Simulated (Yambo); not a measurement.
# BAs: absorption with the interaction of electron and hole

BAs in the cubic space group F4̄3m; a = 4.777 Å. Yambo solved the Bethe–Salpeter equation on PBE bands, whose empty ones were raised by 0.82 eV, with 3 filled and 4 empty bands. The dashed curve leaves the interaction of electron and hole out. All lines were widened by a Gaussian of 0.47 eV.

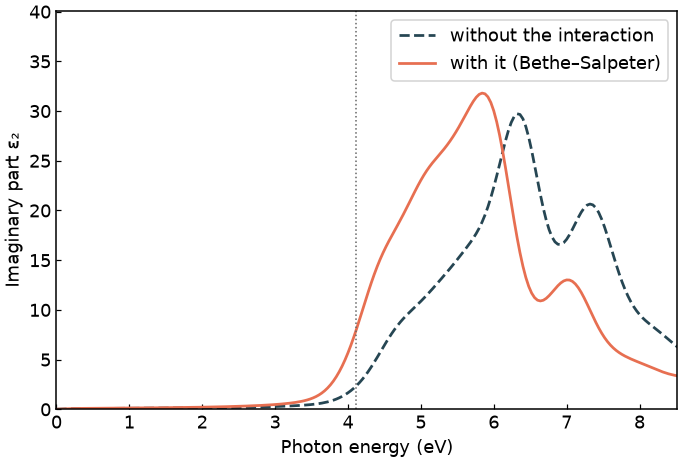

The dotted line marks the smallest vertical gap on the mesh, 4.11 eV. The interaction adds strength to the first part of the spectrum. The tallest peak lies at 5.8 eV with the interaction and at 6.3 eV without.

On a mesh of 12 × 12 × 12 k-points a binding energy isn't settled, but the trend is clear. All energies rest on the gap that was put in, which can be off by over 1 eV. Only the bands nearest the gap take part, so both curves lack strength, most of all at high energy. Spin–orbit coupling isn't included.

Unless a measurement is named, the values are calculated.

Cost of the run (Yambo, BSE, from stored screening, PBE, BAs, 2 atoms, k-mesh 12×12×12, cutoff 100 Ry, 4 empty bands): 6.4 min of wall time on 4 MPI ranks of Arm Neoverse V2, shared host. The earlier runs whose files it reads are not counted.
